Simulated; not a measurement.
# Run report: C2Ta2, geometry relaxation

C2Ta2, computed with RKS PBE-D4/def2-TZVP.

The geometry: GFN2-xTB start. Figures and captions count atoms from 1; the log counts them from 0 in places.

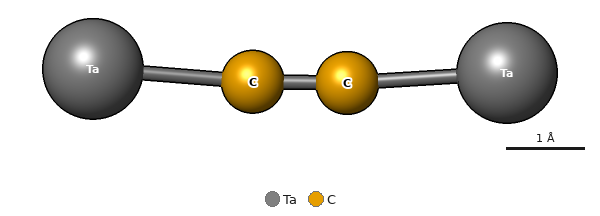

*The input geometry (ball-and-stick view, seen at a tilt). Sticks mark near contacts.*

Bond lengths as drawn: C–C 1.23 Å and C–Ta 2.08 Å.

The input:
```yaml
crystal:
  periodic: [false, false, false]
  atoms:
    - {symbol: Ta, position_ang: [-0.754600, -2.540120, -0.459910]}
    - {symbol: Ta, position_ang: [0.595820, 2.580170, 0.472490]}
    - {symbol: C, position_ang: [-0.076130, -0.604240, -0.114440]}
    - {symbol: C, position_ang: [0.234910, 0.564190, 0.101860]}
basis:
  gaussian: {orbitals: def2-TZVP}
hamiltonian: {xc: pbe, dispersion: d4}
scf: {lower_state_search: "off"}
output: {orbitals: {seedname: orbitals}}
relax: {f_tol: 0.02, max_steps: 100}
```

Run as:
```bash
dft run in.yaml --threads 4 --pin off --events-out ev --progress --plain --max-ram 3916MiB
```

What the program printed:
```
Functional definition: PBE
  name "PBE"
  cite "Perdew, Burke & Ernzerhof, Phys. Rev. Lett. 77, 3865 (1996) doi:10.1103/PhysRevLett.77.3865"
  parent pbe
  parameter kappa = 0.804
  parameter beta = 0.06672455060314922
  exchange = pbe_x(kappa = kappa, mu = beta*pi^2/3)
  correlation = pbe_c(beta = beta)
these checks for a lower state are left out or cut short: stability, starts, cluster_reference, orbital_swaps, neighbouring_geometries, increment
1034 factors; their error is unknown
mean field evaluation 1: about -5111.0838 eV, gradient 1.5e2 eV
mean field evaluation 2: about -4639.0299 eV, gradient 2.5e2 eV
mean field evaluation 4: about -4716.7010 eV, gradient 3.0e2 eV
mean field evaluation 8: about -5166.7149 eV, gradient 1.0e0 eV
mean field evaluation 16: about -5166.7155 eV, gradient 9.8e-3 eV
mean field evaluation 32: about -5166.7173 eV, gradient 3.0e-3 eV
mean field -5166.71727356 eV, -189.8733576765 hartree, gradient 2.4e-6 eV, S^2 0.000000; 0 other end points of the search recorded, 0 dependent functions left out
the calculation of the forces begins
reference -5166.71731034 eV, -189.8733590283 hartree; 19, 19 occupied and 123, 123 virtual orbitals, 1034 factors
relax step   1: F+E_penalty+E_count = -5166.89761792 eV  Δ(F+E_penalty+E_count) = +0.000e0 eV  max|allowed force component| = 9.096e0 eV/Å  Δτ_max = 0.0000 Å  (266 SCF iters, accepted)
these checks for a lower state are left out or cut short: stability, starts, cluster_reference, orbital_swaps, neighbouring_geometries, increment
1034 factors; their error is unknown
mean field evaluation 64: about -5168.2843 eV, gradient 1.2e-4 eV
mean field -5168.28431438 eV, -189.9309453644 hartree, gradient 2.4e-6 eV, S^2 0.000000; 0 other end points of the search recorded, 0 dependent functions left out
the calculation of the forces begins
reference -5168.28434939 eV, -189.9309466512 hartree; 19, 19 occupied and 123, 123 virtual orbitals, 1034 factors
relax step   2: F+E_penalty+E_count = -5168.46475452 eV  Δ(F+E_penalty+E_count) = -1.567e0 eV  max|allowed force component| = 4.192e0 eV/Å  Δτ_max = 0.1950 Å  (38 SCF iters, accepted)
these checks for a lower state are left out or cut short: stability, starts, cluster_reference, orbital_swaps, neighbouring_geometries, increment
1034 factors; their error is unknown
mean field -5168.43252931 eV, -189.9363921628 hartree, gradient 1.5e-6 eV, S^2 0.000000; 0 other end points of the search recorded, 0 dependent functions left out
the calculation of the forces begins
reference -5168.43256429 eV, -189.9363934484 hartree; 19, 19 occupied and 123, 123 virtual orbitals, 1034 factors
relax step   3: F+E_penalty+E_count = -5168.61780849 eV  Δ(F+E_penalty+E_count) = -1.531e-1 eV  max|allowed force component| = 5.599e-1 eV/Å  Δτ_max = 0.0490 Å  (29 SCF iters, accepted)
these checks for a lower state are left out or cut short: stability, starts, cluster_reference, orbital_swaps, neighbouring_geometries, increment
1034 factors; their error is unknown
mean field -5168.44537984 eV, -189.9368644111 hartree, gradient 2.8e-6 eV, S^2 0.000000; 0 other end points of the search recorded, 0 dependent functions left out
the calculation of the forces begins
reference -5168.44541466 eV, -189.9368656907 hartree; 19, 19 occupied and 123, 123 virtual orbitals, 1034 factors
relax step   4: F+E_penalty+E_count = -5168.62946347 eV  Δ(F+E_penalty+E_count) = -1.165e-2 eV  max|allowed force component| = 1.498e-1 eV/Å  Δτ_max = 0.0224 Å  (28 SCF iters, accepted)
these checks for a lower state are left out or cut short: stability, starts, cluster_reference, orbital_swaps, neighbouring_geometries, increment
1034 factors; their error is unknown
mean field -5168.45007899 eV, -189.9370371016 hartree, gradient 1.9e-6 eV, S^2 0.000000; 0 other end points of the search recorded, 0 dependent functions left out
the calculation of the forces begins
reference -5168.45011384 eV, -189.9370383822 hartree; 19, 19 occupied and 123, 123 virtual orbitals, 1034 factors
relax step   5: F+E_penalty+E_count = -5168.63420472 eV  Δ(F+E_penalty+E_count) = -4.741e-3 eV  max|allowed force component| = 5.343e-3 eV/Å  Δτ_max = 0.0416 Å  (30 SCF iters, accepted)
```

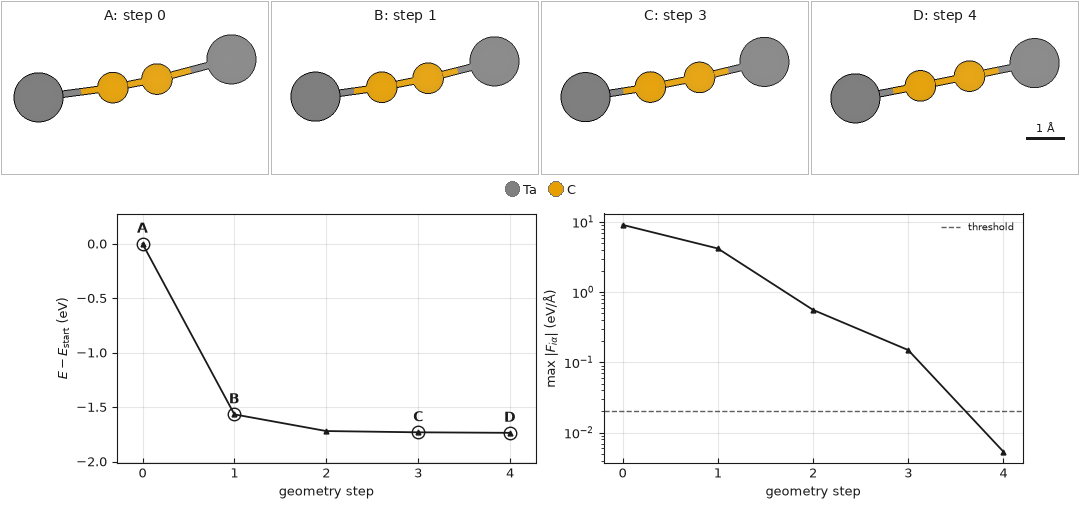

*Frames of the relaxation (ball-and-stick view, seen at a tilt) above the curves, on which the letters mark them (the first geometry is step 0 here and step 1 in the log).*

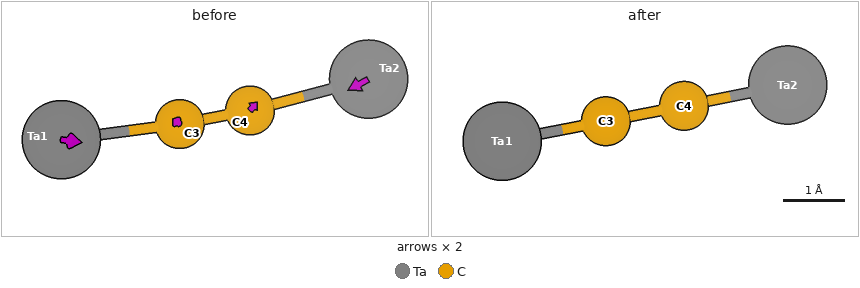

*Before (left) and after (right) the relaxation, at one scale (ball-and-stick view, seen at a tilt). The pink arrows give the displacements, magnified 2 times.*

The largest moves after the best rigid fit, 0.21 Å, are those of Ta1 and Ta2. Largest moves by element: Ta 0.21 Å, C 0.11 Å. Distances before and after: Ta1–C3 2.080 → 1.814 Å, C3–C4 1.228 → 1.368 Å. Among the angles that change: Ta2–C4–C3 175.3° → 179.7°, Ta1–C3–C4 175.6° → 179.7°. The energy falls by 1.737 eV in 4 geometry steps. The largest force component goes from 9.1 to 0.0053 eV/Å. (Atoms are counted from 1 in the order of the input.)

```
Total energy: -5168.63423956 eV, -189.9438048778 hartree
Atom 0 at    -0.631819    -2.377581    -0.433263 Å, force     0.003833    -0.002329    -0.000508 eV/Å
Atom 1 at     0.623599     2.379633     0.433910 Å, force     0.004414     0.000246    -0.000146 eV/Å
Atom 2 at    -0.167775    -0.652445    -0.119042 Å, force    -0.005343    -0.002898    -0.000588 eV/Å
Atom 3 at     0.175994     0.650393     0.118395 Å, force    -0.002903     0.004981     0.001242 eV/Å
Dipole moment:    -0.005290     0.001320     0.000416 e Å
Checks for a lower state left out: stability, starts, cluster_reference, orbital_swaps, neighbouring_geometries, increment
```

Trajectory as extended XYZ (Å, eV, eV/Å), 5 frames, from step=1 to step=5:
```
4
Properties=species:S:1:pos:R:3:forces:R:3 step=1 energy=-5166.89762
Ta   -0.7546   -2.5401   -0.4599    1.3265   3.6351   0.6449
Ta    0.5958    2.5802    0.4725   -0.6302  -3.8202  -0.7019
C    -0.0761   -0.6042   -0.1144   -2.7253  -8.9110  -1.6146
C     0.2349    0.5642    0.1019    2.0289   9.0961   1.6715
4
Properties=species:S:1:pos:R:3:forces:R:3 step=2 energy=-5168.46475
Ta   -0.6868   -2.3609   -0.4281    0.3119   0.7400   0.1283
Ta    0.5666    2.3905    0.4375   -0.0849  -0.7766  -0.1424
C    -0.1028   -0.6289   -0.1177   -1.2125  -4.1554  -0.7501
C     0.2230    0.5993    0.1083    0.9855   4.1920   0.7641
4
Properties=species:S:1:pos:R:3:forces:R:3 step=3 energy=-5168.61781
Ta   -0.6890   -2.3735   -0.4306    0.1303   0.2035   0.0336
Ta    0.5712    2.4029    0.4398    0.0139  -0.2467  -0.0463
C    -0.1159   -0.6755   -0.1255    0.0740   0.5599   0.1087
C     0.2337    0.6460    0.1163   -0.2182  -0.5168  -0.0960
4
Properties=species:S:1:pos:R:3:forces:R:3 step=4 energy=-5168.62946
Ta   -0.6700   -2.3621   -0.4290   -0.0005  -0.1498  -0.0293
Ta    0.5823    2.3839    0.4359    0.0752   0.1326   0.0236
C    -0.1285   -0.6628   -0.1226    0.0006   0.1435   0.0301
C     0.2162    0.6409    0.1157   -0.0754  -0.1263  -0.0245
4
Properties=species:S:1:pos:R:3:forces:R:3 step=5 energy=-5168.63421
Ta   -0.6318   -2.3776   -0.4333    0.0038  -0.0023  -0.0005
Ta    0.6236    2.3796    0.4339    0.0044   0.0002  -0.0001
C    -0.1678   -0.6524   -0.1190   -0.0053  -0.0029  -0.0006
C     0.1760    0.6504    0.1184   -0.0029   0.0050   0.0012
```

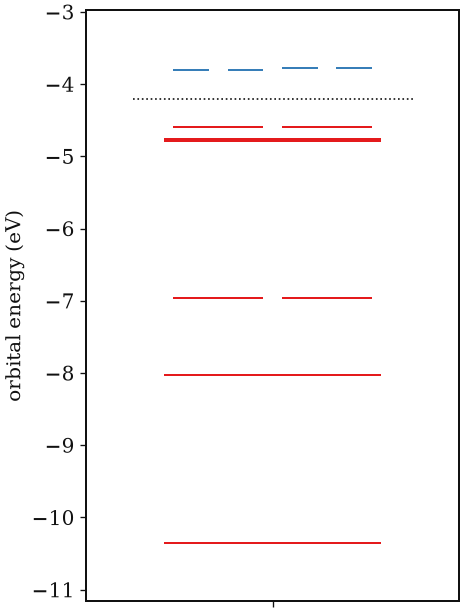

*Orbital energies near the frontier; the dotted line parts filled from empty levels, and levels within 0.02 eV of each other stand side by side.*

Highest filled −4.60 eV, lowest empty −3.80 eV, 0.80 eV apart.

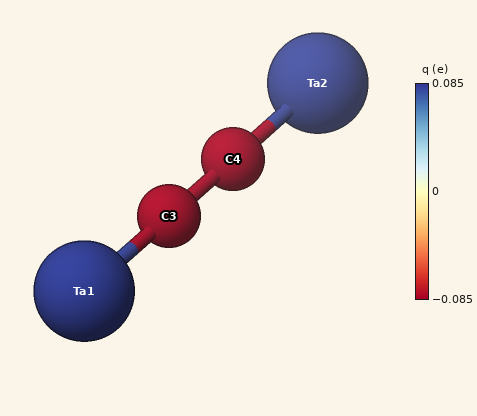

*Mulliken charges, as the colour of each atom (ball-and-stick view, seen at an oblique angle; atoms are numbered from 1 in the order of the input; Mulliken charges depend strongly on the basis).*

By element: Ta +0.08 and C −0.08 e.

Results in brief:

```json
{"quantity": "outcome", "value": "converged"}
{"quantity": "total energy", "value": "−5168.6342 eV"}
{"quantity": "mean-field energy", "value": "−5168.4501 eV"}
{"quantity": "dispersion energy", "value": "−0.1841 eV"}
{"quantity": "HOMO", "value": "−4.60 eV"}
{"quantity": "LUMO", "value": "−3.80 eV"}
{"quantity": "largest force (length of the vector) at the end", "value": "0.006 eV/Å"}
{"quantity": "dipole moment", "value": "0.03 D"}
{"quantity": "hardware", "value": "4 threads of Arm Neoverse V2, 23 GiB of memory available, shared host"}
{"quantity": "wall time", "value": "21 s (CPU time 78 s)"}
{"quantity": "peak memory", "value": "0.26 GiB"}
```
